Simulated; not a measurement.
# Unfolded bands of P with displaced atoms

P (space group P4/mmm) with its atoms displaced at random by 0.13 Å (root mean square). The left panel holds the bands of the unchanged small cell, the right one the changed cell's states, each weighed by how much of the small cell's wave vector k it holds. For this picture levels are drawn 160 meV wide (full width at half height); bright means much weight. Lines join levels by number, so crossings can look like narrow gaps. Computed with LDA (a plane-wave cutoff of 420 eV and 2 × 2 × 2 k-points). Zero is the Fermi level.

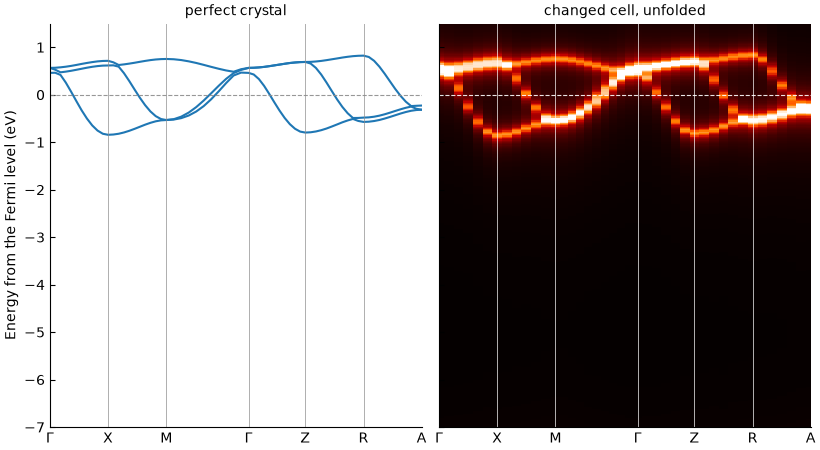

Of the filled weight down to −5.0 eV, 26 % lies in levels that hold at least 0.8 of a state, those at one energy counted together, and 50 % in fragments under 0.5. So many levels share a small-cell state among them. In a supercell even a slight disorder does that, since it mixes the states that fold onto one energy. A real crystal averages over many such arrangements, which smooths the split levels into broad bands. At this cell the functional itself gives a pressure of −4 GPa. Whether P takes this structure at room conditions isn't tested here. Spin–orbit coupling is left out.

The underlying crystal structure is not the ambient form of P, or its cell was measured under non-ambient conditions.

Run times and hardware (LDA, P, cutoff 420 eV), all on 4 threads of Arm Neoverse V2, shared host:

| run | atoms | k-mesh | dense mesh | wall time |
| --- | --- | --- | --- | --- |
| SCF, states at listed k-points and DOS | 27 | 2×2×2 | – | 14 min |
| SCF, bands and DOS | 1 | 6×6×6 | 10×10×10 | 1.8 s |
